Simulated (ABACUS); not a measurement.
# Band-structure run of MnSe (part 1 of 2)

- system: MnSe (Fm-3m, 2 atoms in the cell)
- method: Kohn-Sham DFT of a periodic cell, r2SCAN, SG15 ONCV 1.2 PBE, spin-polarised (ABACUS 3.10.1)

The structure derives from a Materials Project entry.

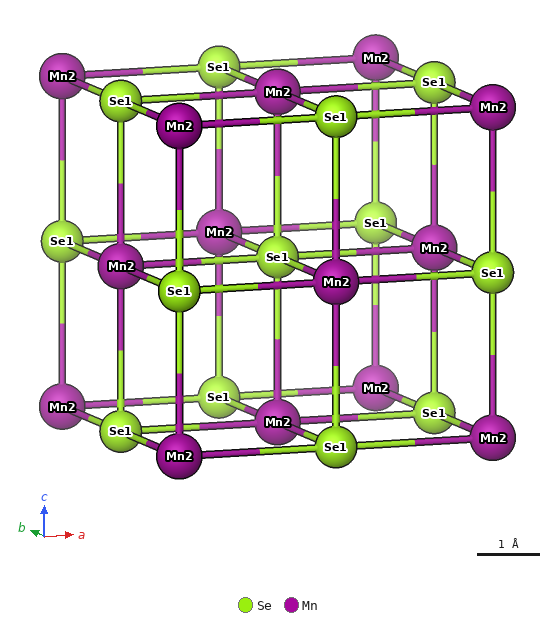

Figure 1. The structure as given in the input (ball-and-stick view of the cell 4 times as large as that of the calculation, set on its symmetry axes, seen slightly off an axis; atoms are numbered from 1 in the order of the input). An atom can appear more than once, as a periodic image. Near neighbours in the periodic cell (some may lie outside the picture): Se has 6 Mn at 2.73 Å; Mn has 6 Se at 2.73 Å.

Input:
```
INPUT_PARAMETERS
suffix              MnSe
calculation         scf
basis_type          pw
pseudo_dir          ./
latname             fcc
symmetry            1
dft_functional      MGGA_X_R2SCAN+MGGA_C_R2SCAN
ecutwfc             112
pseudo_rcut         7
nspin               2
nbands              23
ks_solver           dav
smearing_method     fd
smearing_sigma      0.00367493
scf_thr             1e-08
scf_nmax            100
mixing_type         broyden
mixing_beta         0.4
cal_force           1
cal_stress          1
mixing_tau          1
out_chg             1
out_pot             2
out_elf             1
```

File STRU:
```
ATOMIC_SPECIES
Se 78.9710 Se_ONCV_PBE-1.2.upf
Mn 54.9380 Mn_ONCV_PBE-1.2.upf

LATTICE_CONSTANT
10.3341247237

ATOMIC_POSITIONS
Direct

Se
0.0
1
0.5000000000 0.5000000000 0.5000000000 1 1 1 mag 0

Mn
0.0
1
0.0000000000 0.0000000000 0.0000000000 1 1 1 mag 4
```

File KPT:
```
K_POINTS
0
Gamma
5 5 5 0 0 0
```

Machine: 4 threads of AMD EPYC (Zen 3), 32 GiB of memory available, shared host.

Command:
```bash
OMP_NUM_THREADS=1 mpirun -np 4 abacus > log
```

Output:
```
ABACUS v3.10.1

               Atomic-orbital Based Ab-initio Computation at UStc

 ------------------------------------------------------------------------------------

 READING GENERAL INFORMATION
                           global_out_dir = OUT.MnSe/
                           global_in_card = INPUT
                               pseudo_dir = ./
                              orbital_dir =
                                    DSIZE = 4
                                    GSIZE = 1

 READING UNITCELL INFORMATION
                                    ntype = 2
                  lattice constant (Bohr) = 10.3341
              lattice constant (Angstrom) = 5.46858

 READING ATOM TYPE 1
                               atom label = Se
                      L=0, number of zeta = 1
                      L=1, number of zeta = 1
                      L=2, number of zeta = 1
             number of atom for this type = 1
               magnetization of element 1 = 0

 READING ATOM TYPE 2
                               atom label = Mn
                      L=0, number of zeta = 1
                      L=1, number of zeta = 1
                      L=2, number of zeta = 1
             number of atom for this type = 1
               magnetization of element 2 = 4

                        TOTAL ATOM NUMBER = 2
DIRECT COORDINATES
    atom                   x                   y                   z     mag                  vx                  vy                  vz
taud_Se1            0.5000000000        0.5000000000        0.5000000000  0.0000        0.0000000000        0.0000000000        0.0000000000
taud_Mn1            0.0000000000        0.0000000000        0.0000000000  4.0000        0.0000000000        0.0000000000        0.0000000000

                          Volume (Bohr^3) = 275.906
                             Volume (A^3) = 40.885

 Lattice vectors: (Cartesian coordinate: in unit of a_0)
                 -0.5                  +0                +0.5
                   +0                +0.5                +0.5
                 -0.5                +0.5                  +0
 Reciprocal vectors: (Cartesian coordinate: in unit of 2 pi/a_0)
                   -1                  -1                  +1
                   +1                  +1                  +1
                   -1                  +1                  -1
 The esolver type has been set to : ksdft_pw

                PAO radial cut off (Bohr) = 7

 Read in pseudopotential file is Se_ONCV_PBE-1.2.upf
                     pseudopotential type = NC
          exchange-correlation functional = PBE
                 nonlocal core correction = 0
                        valence electrons = 6
                                     lmax = 2
                           number of zeta = 0
                     number of projectors = 6
                           L of projector = 0
                           L of projector = 0
                           L of projector = 1
                           L of projector = 1
                           L of projector = 2
                           L of projector = 2
 XC functional updated to : MGGA_X_R2SCAN+MGGA_C_R2SCAN
          exchange-correlation functional = MGGA_X_R2SCAN+MGGA_C_R2SCAN
                PAO radial cut off (Bohr) = 7

 Read in pseudopotential file is Mn_ONCV_PBE-1.2.upf
                     pseudopotential type = NC
          exchange-correlation functional = PBE
                 nonlocal core correction = 0
                        valence electrons = 15
                                     lmax = 2
                           number of zeta = 0
                     number of projectors = 6
                           L of projector = 0
                           L of projector = 0
                           L of projector = 1
                           L of projector = 1
                           L of projector = 2
                           L of projector = 2
 XC functional updated to : MGGA_X_R2SCAN+MGGA_C_R2SCAN
          exchange-correlation functional = MGGA_X_R2SCAN+MGGA_C_R2SCAN
     initial pseudo atomic orbital number = 0
 The readin total magnetization is 4

 SETUP THE ELECTRONS NUMBER
            electron number of element Se = 6
      total electron number of element Se = 6
            electron number of element Mn = 15
      total electron number of element Mn = 15
            AUTOSET number of electrons:  = 21
                           occupied bands = 11
                                   NBANDS = 23
                                   NLOCAL = 18

%%%%%%%%%%%%%%%%%%%%%%%%%%%%%%%%%%%%%%%%%%%%%%%%%%%%%%%%%%%%%%%%%%%%%%%%%%%%%%%%%%%%%%%%%%%%%%%%%%%%%%%%%%
 Warning: the number of valence electrons in pseudopotential > 7 for Mn: [Ar] 3d5 4s2
 Pseudopotentials with additional electrons can yield (more) accurate outcomes, but may be less efficient.
 If you're confident that your chosen pseudopotential is appropriate, you can safely ignore this warning.
%%%%%%%%%%%%%%%%%%%%%%%%%%%%%%%%%%%%%%%%%%%%%%%%%%%%%%%%%%%%%%%%%%%%%%%%%%%%%%%%%%%%%%%%%%%%%%%%%%%%%%%%%%

 SETUP THE PLANE WAVE BASIS
 energy cutoff for charge/potential (unit:Ry) = 448
            fft grid for charge/potential = [ 50, 50, 50 ]
                        fft grid division = [ 1, 1, 1 ]
        big fft grid for charge/potential = [ 50, 50, 50 ]
                                     nbxx = 32500
                                     nrxx = 32500

 SETUP PLANE WAVES FOR CHARGE/POTENTIAL
                    number of plane waves = 44375
                         number of sticks = 1651

 PARALLEL PW FOR CHARGE/POTENTIAL
     PROC   COLUMNS(POT)             PW
        1            413          11094
        2            413          11095
        3            413          11094
        4            412          11092
 --------------- sum -------------------
        4           1651          44375
                            number of |g| = 406
                                  max |g| = 1211
                                  min |g| = 3

----------- Double Check Mixing Parameters Begin ------------
mixing_type: broyden
mixing_beta: 0.4
mixing_gg0: 1
mixing_gg0_min: 0.1
mixing_beta_mag: 1.6
mixing_gg0_mag: 0
mixing_ndim: 8
----------- Double Check Mixing Parameters End ------------

 LATTICE VECTORS: (CARTESIAN COORDINATE: IN UNIT OF A0)
                 -0.5                  +0                +0.5
                   +0                +0.5                +0.5
                 -0.5                +0.5                  +0
                       right hand lattice = 1
                                   NORM_A = 0.707107
                                   NORM_B = 0.707107
                                   NORM_C = 0.707107
                           ALPHA (DEGREE) = 60
                           BETA  (DEGREE) = 60
                           GAMMA (DEGREE) = 60

 The lattice vectors have been changed (STRU_SIMPLE.cif)

(for optimal symmetric configuration:)
                             BRAVAIS TYPE = 3
                     BRAVAIS LATTICE NAME = 03. Cubic F (face-centered)
                                    ibrav = 3
                                    IBRAV = 3
                                  BRAVAIS = FACE CENTERED CUBIC
                       LATTICE CONSTANT A = 1
Original cell was already a primitive cell.
                        ROTATION MATRICES = 48
              PURE POINT GROUP OPERATIONS = 48
                   SPACE GROUP OPERATIONS = 48
                              POINT GROUP = O_h
               POINT GROUP IN SPACE GROUP = O_h

 SETUP K-POINTS
                                    nspin = 2
                   Input type of k points = Monkhorst-Pack(Gamma)
                                   nkstot = 125
                       right hand lattice = 1
(for reciprocal lattice: )
                             BRAVAIS TYPE = 2
                     BRAVAIS LATTICE NAME = 02. Cubic I (body-centered)
                                    ibrav = 2
                       right hand lattice = 1
(for k-lattice: )
                             BRAVAIS TYPE = 2
                     BRAVAIS LATTICE NAME = 02. Cubic I (body-centered)
                                    ibrav = 2
                       right hand lattice = 1
                        ROTATION MATRICES = 48
                               nkstot_ibz = 10
K-POINTS REDUCTION ACCORDING TO SYMMETRY
     IBZ    DIRECT_X    DIRECT_Y    DIRECT_Z  WEIGHT  ibz2bz
       1  0.00000000  0.00000000  0.00000000  0.0080       0
       2  0.20000000  0.20000000  0.20000000  0.0640       1
       3  0.40000000  0.40000000  0.40000000  0.0640       2
       4  0.20000000  0.20000000  0.00000000  0.0480       6
       5  0.40000000  0.40000000  0.20000000  0.1920       7
       6 -0.40000000  0.40000000  0.40000000  0.1920       8
       7  0.40000000  0.20000000  0.20000000  0.0960       9
       8  0.40000000  0.40000000  0.00000000  0.0480      12
       9 -0.20000000  0.40000000  0.40000000  0.0960      13
      10 -0.40000000  0.40000000  0.20000000  0.1920      38

                               nkstot now = 10
[... K-POINTS DIRECT COORDINATES: 10 rows ...]

           k-point number in this process = 10
       minimum distributed K point number = 10
[... stars of the k points ...]
                             nks(nspin=2) = 20
                          nkstot(nspin=2) = 20

[... K-POINTS CARTESIAN COORDINATES: 20 rows ...]

[... K-POINTS DIRECT COORDINATES: 20 rows ...]

 SETUP PLANE WAVES FOR WAVE FUNCTIONS
     energy cutoff for wavefunc (unit:Ry) = 112
              fft grid for wave functions = [ 50, 50, 50 ]
                    number of plane waves = 6855
                         number of sticks = 475

 PARALLEL PW FOR WAVE FUNCTIONS
     PROC   COLUMNS(POT)             PW
        1            119           1715
        2            118           1712
        3            119           1714
        4            119           1714
 --------------- sum -------------------
        4            475           6855

 SETUP NONLOCAL PSEUDOPOTENTIALS IN PLANE WAVE BASIS
 Se non-local projectors:
 projector 1 L=0
 projector 2 L=0
 projector 3 L=1
 projector 4 L=1
 projector 5 L=2
 projector 6 L=2
 Mn non-local projectors:
 projector 1 L=0
 projector 2 L=0
 projector 3 L=1
 projector 4 L=1
 projector 5 L=2
 projector 6 L=2
      TOTAL NUMBER OF NONLOCAL PROJECTORS = 36

 Init Non-Local PseudoPotential table :
 Init Non-Local-Pseudopotential done.

                                     npwx = 1416

 -------------------------------------------
 SELF-CONSISTENT
 -------------------------------------------
                                 init_chg = atomic

 PW ALGORITHM --------------- ION=   1  ELEC=   1--------------------------------
 Notice: Threshold on eigenvalues was too large.
 hsover_error=0.21 > DRHO=0.0552617
 Origin diag ethr = 0.01
 New diag ethr = 0.000263151
          total magnetism (Bohr mag/cell) = 4.74951
       absolute magnetism (Bohr mag/cell) = 4.74951
                        nelec for spin up = 12.8748
                      nelec for spin down = 8.12524

 Density error is 0.0548345615981
                          Error Threshold = 0.000263150954157
----------------------------------------------------------
     Energy           Rydberg                 eV
----------------------------------------------------------
 E_KohnSham     -218.1128517965      -2967.5775914623
 E_Harris       -217.5387551377      -2959.7666056990
 E_Fermi        0.6911188521         9.4031543837
----------------------------------------------------------

 PW ALGORITHM --------------- ION=   1  ELEC=   2--------------------------------
          total magnetism (Bohr mag/cell) = 4.99993737807
       absolute magnetism (Bohr mag/cell) = 5.00092118381
                        nelec for spin up = 12.999968689
                      nelec for spin down = 8.00003131097

 Density error is 0.0231142350836
                          Error Threshold = 0.000261116959991
----------------------------------------------------------
     Energy           Rydberg                 eV
----------------------------------------------------------
 E_KohnSham     -218.1225153972      -2967.7090714943
 E_Harris       -218.2665402814      -2969.6686305731
 E_Fermi        0.7158703261         9.7399154643
----------------------------------------------------------

 PW ALGORITHM --------------- ION=   1  ELEC=   3--------------------------------
          total magnetism (Bohr mag/cell) = 4.99603487637
       absolute magnetism (Bohr mag/cell) = 4.99609887291
                        nelec for spin up = 12.9980174382
                      nelec for spin down = 8.00198256181

 Density error is 0.00620627596234
                          Error Threshold = 0.000110067786112
----------------------------------------------------------
     Energy           Rydberg                 eV
----------------------------------------------------------
 E_KohnSham     -218.1555114822      -2968.1580062627
 E_Harris       -218.1343920515      -2967.8706616666
 E_Fermi        0.7161359853         9.7435299432
----------------------------------------------------------

 PW ALGORITHM --------------- ION=   1  ELEC=   4--------------------------------
          total magnetism (Bohr mag/cell) = 4.9978784419
       absolute magnetism (Bohr mag/cell) = 4.99817983578
                        nelec for spin up = 12.998939221
                      nelec for spin down = 8.00106077905

 Density error is 0.00113343275844
                          Error Threshold = 2.95536950588e-05
----------------------------------------------------------
     Energy           Rydberg                 eV
----------------------------------------------------------
 E_KohnSham     -218.1598609392      -2968.2171836612
 E_Harris       -217.8137672243      -2963.5083370958
 E_Fermi        0.7177814671         9.7659178712
----------------------------------------------------------
```
